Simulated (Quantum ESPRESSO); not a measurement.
# Angle-resolved view of monolayer ScCl, part 8 of 12

Aim: the bands that angle-resolved photoemission would see on monolayer ScCl, and the vacuum level.

Quantum ESPRESSO 7.5; DFT, PBEsol, plane waves, ultrasoft GBRV pseudopotentials, scalar-relativistic.

So far, work function, upper face (eV): step 5 (planar potential and vacuum level) 4.49; step 9 (another cell) 4.66.

## Step 11: Before relaxation: bands

The bands are solved at chosen points on the fixed potential, and their plane-wave coefficients give each state's share by layer.

bands.in

```
&control
  calculation = 'bands'
  prefix = 'pes'
  outdir = './tmp'
  pseudo_dir = './pp'
  verbosity = 'high'
/
&system
  ibrav = 0
  nat = 4
  ntyp = 2
  ecutwfc = 40.0
  ecutrho = 200.0
  occupations = 'smearing'
  nbnd = 26
  smearing = 'fd'
  degauss = 0.00147
/
&electrons
  conv_thr = 2.4e-08
  mixing_beta = 0.3
  electron_maxstep = 120
  mixing_mode = 'local-TF'
  diago_full_acc = .true.
/
ATOMIC_SPECIES
Cl 35.4500 cl_pbesol_v1.4.uspp.F.UPF
Sc 44.9559 sc_pbesol_v1.uspp.F.UPF
CELL_PARAMETERS angstrom
 3.473000000 0.000000000 0.000000000
 -1.736500000 3.007706227 0.000000000
 0.000000000 0.000000000 20.801412000
ATOMIC_POSITIONS crystal
Cl 0.333333333 0.666666667 0.639447553
Sc 0.000000000 0.000000000 0.560393032
Sc 0.666666667 0.333333333 0.439606968
Cl 0.333333333 0.666666667 0.360552447
K_POINTS crystal
48
 0.33333333 0.33333333 0.00000000 1
 0.31666667 0.31666667 0.00000000 1
 0.30000000 0.30000000 0.00000000 1
 0.28333333 0.28333333 0.00000000 1
 0.26666667 0.26666667 0.00000000 1
 0.25000000 0.25000000 0.00000000 1
 ! [... 40 more points ...]
 0.36666667 0.26666667 0.00000000 1
 0.35000000 0.30000000 0.00000000 1
```

Launch:

```sh
$ OMP_NUM_THREADS=1 mpirun -n 4 pw.x -nk 4 -in bands.in > bands.out
```

Output:

```text
[banner, memory and clock lines left out]
Program PWSCF v.7.5 starts

          URL

     Atomic positions and unit cell read from directory:
     ./tmp/pes.save/

     Message from routine setup:
     using ibrav=0 with symmetry is DISCOURAGED, use correct ibrav instead

     G-vector sticks info

     bravais-lattice index     =            0
     lattice parameter (alat)  =       6.5630  a.u.
     unit-cell volume          =    1466.3229 (a.u.)^3
     number of atoms/cell      =            4
     number of atomic types    =            2
     number of electrons       =        36.00
     number of Kohn-Sham states=           26
     kinetic-energy cutoff     =      40.0000  Ry
     charge density cutoff     =     200.0000  Ry
     Exchange-correlation= SLA  PW   PSX  PSC
                           (   1   4  10   8   0   0   0)

     celldm(1)=   6.563019  celldm(2)=   0.000000  celldm(3)=   0.000000
     celldm(4)=   0.000000  celldm(5)=   0.000000  celldm(6)=   0.000000

     crystal axes: (cart. coord. in units of alat)
               a(1) = (   1.000000   0.000000   0.000000 )
               a(2) = (  -0.500000   0.866025   0.000000 )
               a(3) = (   0.000000   0.000000   5.989465 )

     reciprocal axes: (cart. coord. in units 2 pi/alat)
               b(1) = (  1.000000  0.577350 -0.000000 )
               b(2) = (  0.000000  1.154701  0.000000 )
               b(3) = (  0.000000 -0.000000  0.166960 )

     PseudoPot. # 1 for Cl read from file:
     ./pp/cl_pbesol_v1.4.uspp.F.UPF
     Pseudo is Ultrasoft + core correction, Zval =  7.0
     Generated by new atomic code, or converted to UPF format
     Using radial grid of  909 points,  6 beta functions with:
                l(1) =   0
                l(2) =   0
                l(3) =   1
                l(4) =   1
                l(5) =   2
                l(6) =   2
     Q(r) pseudized with  8 coefficients,  rinner =    1.300   1.300   1.300
                                                       1.300   1.300

     PseudoPot. # 2 for Sc read from file:
     ./pp/sc_pbesol_v1.uspp.F.UPF
     Pseudo is Ultrasoft + core correction, Zval = 11.0
     Generated by new atomic code, or converted to UPF format
     Using radial grid of  849 points,  6 beta functions with:
                l(1) =   0
                l(2) =   0
                l(3) =   1
                l(4) =   1
                l(5) =   2
                l(6) =   2
     Q(r) pseudized with  6 coefficients,  rinner =    1.200   1.200   1.200
                                                       1.200   1.200

     atomic species   valence    mass     pseudopotential
     Cl                7.00    35.45000     Cl( 1.00)
     Sc               11.00    44.95590     Sc( 1.00)

     12 Sym. Ops., with inversion, found ( 6 have fractional translation)

                                    s                        frac. trans.

      isym =  1     identity

 cryst.   s( 1) = (     1          0          0      )
                  (     0          1          0      )
                  (     0          0          1      )

 cart.    s( 1) = (  1.0000000  0.0000000  0.0000000 )
                  (  0.0000000  1.0000000  0.0000000 )
                  (  0.0000000  0.0000000  1.0000000 )

      isym =  2     180 deg rotation - cart. axis [1,0,0]

 cryst.   s( 2) = (     1          0          0      )    f =(  0.3333333 )
                  (    -1         -1          0      )       ( -0.3333333 )
                  (     0          0         -1      )       ( -0.0000000 )

 cart.    s( 2) = (  1.0000000  0.0000000  0.0000000 )    f =(  0.5000000 )
                  (  0.0000000 -1.0000000  0.0000000 )       ( -0.2886751 )
                  (  0.0000000  0.0000000 -1.0000000 )       ( -0.0000000 )

      isym =  3     120 deg rotation - cryst. axis [0,0,1]

 cryst.   s( 3) = (     0          1          0      )
                  (    -1         -1          0      )
                  (     0          0          1      )

 cart.    s( 3) = ( -0.5000000 -0.8660254  0.0000000 )
                  (  0.8660254 -0.5000000  0.0000000 )
                  (  0.0000000  0.0000000  1.0000000 )

      isym =  4     120 deg rotation - cryst. axis [0,0,-1]

 cryst.   s( 4) = (    -1         -1          0      )
                  (     1          0          0      )
                  (     0          0          1      )

 cart.    s( 4) = ( -0.5000000  0.8660254  0.0000000 )
                  ( -0.8660254 -0.5000000  0.0000000 )
                  (  0.0000000  0.0000000  1.0000000 )

      isym =  5     180 deg rotation - cryst. axis [0,1,0]

 cryst.   s( 5) = (    -1         -1          0      )    f =(  0.3333333 )
                  (     0          1          0      )       ( -0.3333333 )
                  (     0          0         -1      )       ( -0.0000000 )

 cart.    s( 5) = ( -0.5000000 -0.8660254  0.0000000 )    f =(  0.5000000 )
                  ( -0.8660254  0.5000000  0.0000000 )       ( -0.2886751 )
                  (  0.0000000  0.0000000 -1.0000000 )       ( -0.0000000 )

      isym =  6     180 deg rotation - cryst. axis [1,1,0]

 cryst.   s( 6) = (     0          1          0      )    f =(  0.3333333 )
                  (     1          0          0      )       ( -0.3333333 )
                  (     0          0         -1      )       ( -0.0000000 )

 cart.    s( 6) = ( -0.5000000  0.8660254  0.0000000 )    f =(  0.5000000 )
                  (  0.8660254  0.5000000  0.0000000 )       ( -0.2886751 )
                  (  0.0000000  0.0000000 -1.0000000 )       ( -0.0000000 )

      isym =  7     inversion

 cryst.   s( 7) = (    -1          0          0      )    f =(  0.3333333 )
                  (     0         -1          0      )       ( -0.3333333 )
                  (     0          0         -1      )       ( -0.0000000 )

 cart.    s( 7) = ( -1.0000000  0.0000000  0.0000000 )    f =(  0.5000000 )
                  (  0.0000000 -1.0000000  0.0000000 )       ( -0.2886751 )
                  (  0.0000000  0.0000000 -1.0000000 )       ( -0.0000000 )

      isym =  8     inv. 180 deg rotation - cart. axis [1,0,0]

 cryst.   s( 8) = (    -1          0          0      )
                  (     1          1          0      )
                  (     0          0          1      )

 cart.    s( 8) = ( -1.0000000  0.0000000  0.0000000 )
                  (  0.0000000  1.0000000  0.0000000 )
                  (  0.0000000  0.0000000  1.0000000 )

      isym =  9     inv. 120 deg rotation - cryst. axis [0,0,1]

 cryst.   s( 9) = (     0         -1          0      )    f =(  0.3333333 )
                  (     1          1          0      )       ( -0.3333333 )
[...]
k(    3) = (   0.3000000   0.5196152   0.0000000), wk =   0.0416667
        k(    4) = (   0.2833333   0.4907477   0.0000000), wk =   0.0416667
        k(    5) = (   0.2666667   0.4618802   0.0000000), wk =   0.0416667
        k(    6) = (   0.2500000   0.4330127   0.0000000), wk =   0.0416667
        k(    7) = (   0.2333333   0.4041452   0.0000000), wk =   0.0416667
        k(    8) = (   0.2166667   0.3752777   0.0000000), wk =   0.0416667
        k(    9) = (   0.2000000   0.3464102   0.0000000), wk =   0.0416667
        k(   10) = (   0.1833333   0.3175426   0.0000000), wk =   0.0416667
        k(   11) = (   0.1666667   0.2886751   0.0000000), wk =   0.0416667
        k(   12) = (   0.1500000   0.2598076   0.0000000), wk =   0.0416667
        k(   13) = (   0.1333333   0.2309401   0.0000000), wk =   0.0416667
        k(   14) = (   0.1166667   0.2020726   0.0000000), wk =   0.0416667
        k(   15) = (   0.1000000   0.1732051   0.0000000), wk =   0.0416667
        k(   16) = (   0.0833333   0.1443376   0.0000000), wk =   0.0416667
[...]
cryst. coord.
[...]
k(   41) = (   0.4666667   0.0666667   0.0000000), wk =   0.0416667
        k(   42) = (   0.4500000   0.1000000   0.0000000), wk =   0.0416667
        k(   43) = (   0.4333333   0.1333333   0.0000000), wk =   0.0416667
        k(   44) = (   0.4166667   0.1666667   0.0000000), wk =   0.0416667
        k(   45) = (   0.4000000   0.2000000   0.0000000), wk =   0.0416667
        k(   46) = (   0.3833333   0.2333333   0.0000000), wk =   0.0416667
        k(   47) = (   0.3666667   0.2666667   0.0000000), wk =   0.0416667
        k(   48) = (   0.3500000   0.3000000   0.0000000), wk =   0.0416667

     Dense  grid:    70095 G-vectors     FFT dimensions: (  30,  30, 180)

     Smooth grid:    50109 G-vectors     FFT dimensions: (  27,  27, 160)

     Dynamical RAM for                 wfc:       2.49 MB

     Dynamical RAM for     wfc (w. buffer):       2.49 MB

     Dynamical RAM for           str. fact:       2.14 MB

     Dynamical RAM for           local pot:       0.00 MB

     Dynamical RAM for          nlocal pot:       6.88 MB

     Dynamical RAM for                qrad:       2.27 MB

     Dynamical RAM for          rho,v,vnew:       6.92 MB

     Dynamical RAM for           G-vectors:       4.39 MB

     Dynamical RAM for          h,s,v(r/c):       0.12 MB

     Dynamical RAM for          <psi|beta>:       0.03 MB

     Dynamical RAM for                 psi:       4.97 MB

     Dynamical RAM for                hpsi:       4.97 MB

     Dynamical RAM for                spsi:       4.97 MB

     Dynamical RAM for      wfcinit/wfcrot:       4.99 MB

     Dynamical RAM for           addusdens:      51.07 MB

     Check: negative core charge=   -0.000002

     The potential is recalculated from file :
     ./tmp/pes.save/charge-density

     negative rho (up, down):  3.079E-02 0.000E+00
     Starting wfcs are   34 randomized atomic wfcs

     Band Structure Calculation
     Davidson diagonalization with overlap

     Computing kpt #:     1  of    12 on this pool

     Computing kpt #:     2  of    12 on this pool

     Computing kpt #:     3  of    12 on this pool

     Computing kpt #:     4  of    12 on this pool

     Computing kpt #:     5  of    12 on this pool

     Computing kpt #:     6  of    12 on this pool

     Computing kpt #:     7  of    12 on this pool

     Computing kpt #:     8  of    12 on this pool

     Computing kpt #:     9  of    12 on this pool

     Computing kpt #:    10  of    12 on this pool

     Computing kpt #:    11  of    12 on this pool

     Computing kpt #:    12  of    12 on this pool

     ethr =  6.67E-11,  avg # of iterations = 54.1

     End of band structure calculation

          k = 0.3333 0.5774 0.0000 (  6276 PWs)   bands (ev):

   -48.9628 -48.9628 -27.7967 -27.7794 -27.7794 -27.7217 -27.6316 -27.6316
   -15.6535 -15.6522  -5.0955  -5.0955  -4.8596  -4.8596  -4.2660  -4.2263
     0.1238   0.4258   0.4258   2.6397   2.6397   2.9077   3.3960   3.3960
     3.5707   4.4251

          k = 0.3167 0.5485 0.0000 (  6260 PWs)   bands (ev):

   -48.9639 -48.9618 -27.7996 -27.7815 -27.7753 -27.7190 -27.6359 -27.6276
   -15.6558 -15.6546  -5.1378  -5.1331  -4.8126  -4.7968  -4.2686  -4.2290
     0.1106   0.4064   0.4471   2.6012   2.6382   2.8997   3.3646   3.4551
     3.5944   4.4072

          k = 0.3000 0.5196 0.0000 (  6245 PWs)   bands (ev):

   -48.9653 -48.9609 -27.8037 -27.7857 -27.7678 -27.7120 -27.6407 -27.6235
   -15.6633 -15.6623  -5.1977  -5.1977  -4.7079  -4.6847  -4.2771  -4.2371
     0.0631   0.4045   0.4632   2.5440   2.6161   2.8553   3.3104   3.5720
     3.6547   4.3569

          k = 0.2833 0.4907 0.0000 (  6259 PWs)   bands (ev):

   -48.9669 -48.9602 -27.8063 -27.7901 -27.7598 -27.7028 -27.6458 -27.6195
   -15.6766 -15.6759  -5.2471  -5.2391  -4.5866  -4.5595  -4.2928  -4.2504
    -0.0192   0.4247   0.4731   2.4923   2.5798   2.7889   3.2419   3.6963
     3.7282   4.2830

          k = 0.2667 0.4619 0.0000 (  6253 PWs)   bands (ev):

   -48.9688 -48.9597 -27.8065 -27.7932 -27.7521 -27.6925 -27.6508 -27.6156
   -15.6959 -15.6955  -5.2705  -5.2532  -4.4589  -4.4331  -4.3167  -4.2664
    -0.1263   0.4624   0.4767   2.4510   2.5368   2.7167   3.1652   3.7914
     3.7926   4.1962

          k = 0.2500 0.4330 0.0000 (  6273 PWs)   bands (ev):

   -48.9709 -48.9595 -27.8044 -27.7943 -27.7452 -27.6819 -27.6554 -27.6120
[...]
3.8355   4.1073

          k = 0.2333 0.4041 0.0000 (  6289 PWs)   bands (ev):

[...]
3.8282   4.0217

          k = 0.2167 0.3753 0.0000 (  6281 PWs)   bands (ev):

[...]
3.7819   3.9344

          k = 0.2000 0.3464 0.0000 (  6267 PWs)   bands (ev):

[...]
3.6952   3.8472

          k = 0.1833 0.3175 0.0000 (  6267 PWs)   bands (ev):

[...]
3.5794   3.7806

          k = 0.1667 0.2887 0.0000 (  6281 PWs)   bands (ev):

[...]
3.4483   3.7414

          k = 0.1500 0.2598 0.0000 (  6279 PWs)   bands (ev):

[...]
3.3149   3.7203

          k = 0.1333 0.2309 0.0000 (  6271 PWs)   bands (ev):

[...]
3.1893   3.7089

          k = 0.1167 0.2021 0.0000 (  6273 PWs)   bands (ev):

[...]
3.0791   3.7018

          k = 0.1000 0.1732 0.0000 (  6289 PWs)   bands (ev):

[...]
k = 0.0833 0.1443 0.0000 (  6313 PWs)   bands (ev):

[...]
k = 0.4667 0.3464 0.0000 (  6242 PWs)   bands (ev):

[...]
3.8881   4.0533

          k = 0.4500 0.3753 0.0000 (  6250 PWs)   bands (ev):

[...]
3.8677   4.0739

          k = 0.4333 0.4041 0.0000 (  6222 PWs)   bands (ev):

[...]
3.8366   4.1062

          k = 0.4167 0.4330 0.0000 (  6238 PWs)   bands (ev):

[...]
3.7952   4.1542

          k = 0.4000 0.4619 0.0000 (  6234 PWs)   bands (ev):

[...]
3.7452   4.2177

          k = 0.3833 0.4907 0.0000 (  6232 PWs)   bands (ev):

[...]
-15.6691 -15.6685  -5.3226  -5.3199  -4.5263  -4.5096  -4.2807  -4.2457
     0.0736   0.3468   0.4610   2.3005   2.5546   3.1172   3.4229   3.5503
     3.6904   4.2898

          k = 0.3667 0.5196 0.0000 (  6252 PWs)   bands (ev):

   -48.9650 -48.9611 -27.8072 -27.7867 -27.7655 -27.7114 -27.6389 -27.6252
   -15.6611 -15.6601  -5.2309  -5.2287  -4.6802  -4.6618  -4.2737  -4.2356
     0.0967   0.3742   0.4609   2.4643   2.5885   3.0104   3.4113   3.4741
     3.6361   4.3580

          k = 0.3500 0.5485 0.0000 (  6262 PWs)   bands (ev):

   -48.9638 -48.9618 -27.8003 -27.7814 -27.7751 -27.7189 -27.6355 -27.6280
   -15.6555 -15.6543  -5.1443  -5.1390  -4.8066  -4.7920  -4.2682  -4.2288
     0.1153   0.4010   0.4478   2.5961   2.6204   2.9311   3.4056   3.4130
     3.5909   4.4072

     XML data file, pseudopotentials, collected wavefunctions

                                        0.00s GPU  (     577 calls)
```

Wall time 29 s (4 MPI ranks of Intel Xeon 6975P-C (Granite Rapids), shared host); 1.9 min of CPU time.

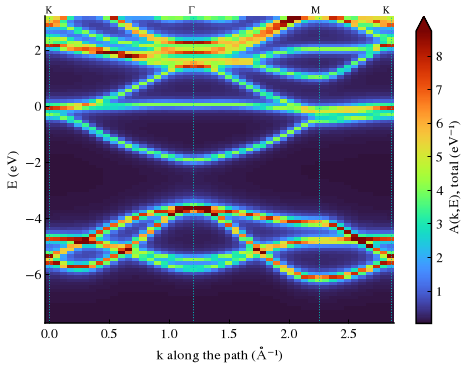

A(k,E), total over k along the path and E. Zero: Fermi level.

Peaks of A(k,E) at the labelled points: for each region the eleven nearest the zero at most, each over 6 % of that point's highest, and the highest may be left out; weight and spread sum the levels within three half widths or 0.3 eV, so near peaks share levels. Peaks of the spectral function, the first 40 of 80 rows:

```
point  weight on  E (eV)  A (1/eV)  weight near the peak  rms spread of levels (eV)
    K      total   -5.58     8.837                     4                      0.118
    K      total   -5.34     8.899                     4                      0.118
    K      total   -4.72     7.637                     2                       0.02
    K      total   -0.36     4.522                     1                          0
    K      total   -0.06     8.241                     3                      0.142
    K      total    2.16     8.423                     3                      0.126
    K      total    2.42     4.922                     3                      0.126
    K      total    2.92     8.861                     3                      0.082
    K      total    3.08     5.591                     3                      0.082
    K        top   -5.58     4.333                 1.966                      0.118
    K        top   -5.34     4.375                 1.966                      0.118
    K        top   -4.72     3.582                 0.937                       0.02
    K        top   -0.36     0.394                 0.084                          0
    K        top   -0.06     0.809                  0.28                      0.139
    K        top    2.16     2.212                 0.714                      0.116
    K        top    2.42     0.953                 0.714                      0.116
    K        top    2.92     1.933                 0.636                      0.081
    K        top    3.08     1.137                 0.636                      0.081
    K     middle   -4.74     0.475                 0.126                       0.02
    K     middle   -0.36     3.734                 0.831                          0
    K     middle   -0.06     6.623                  2.44                      0.143
    K     middle    2.16     3.999                 1.573                      0.132
    K     middle    2.42     3.017                 1.573                      0.132
    K     middle    2.92     4.995                 1.728                      0.083
    K     middle    3.08     3.317                 1.728                      0.083
    Γ      total    -5.8      4.23                     1                          0
    Γ      total   -5.48     4.219                     1                          0
    Γ      total   -3.66     15.44                     4                      0.014
    Γ      total   -1.94     4.034                     1                          0
    Γ      total    0.04     4.056                     1                          0
    Γ      total    1.44     9.049                     3                      0.077
    Γ      total    1.58     6.175                     3                      0.077
    Γ      total    1.92     8.891                     2                          0
    Γ      total    2.24     8.607                     2                          0
    Γ      total    3.16       4.1                     1                          0
    Γ        top    -5.8      1.65                 0.387                          0
    Γ        top   -5.48     1.866                 0.446                          0
    Γ        top   -3.66     7.488                 1.942                      0.014
    Γ        top   -1.94     0.635                 0.154                          0
    Γ        top    0.04     0.832                 0.205                          0
```

Levels are drawn here with a half width of 0.08 eV, so heights of A(k,E) don't compare between steps with other widths.

[end of part 8 of 12]

[Logs are printed without paths, hosts, clocks, repeated set-up lines and the standing remarks that a program may print on its own settings, such as how far it seeks lower states.]

[Hosts, paths, dates, database ids (printed as entryN), source tags and the programs' standing remarks are cut or masked in the printed files.]

[Maps of the electrostatic potential energy from the unnamed code leave out the sawtooth potential of an applied field or a dipole correction, so their vacuum need not be flat; work functions include it.]
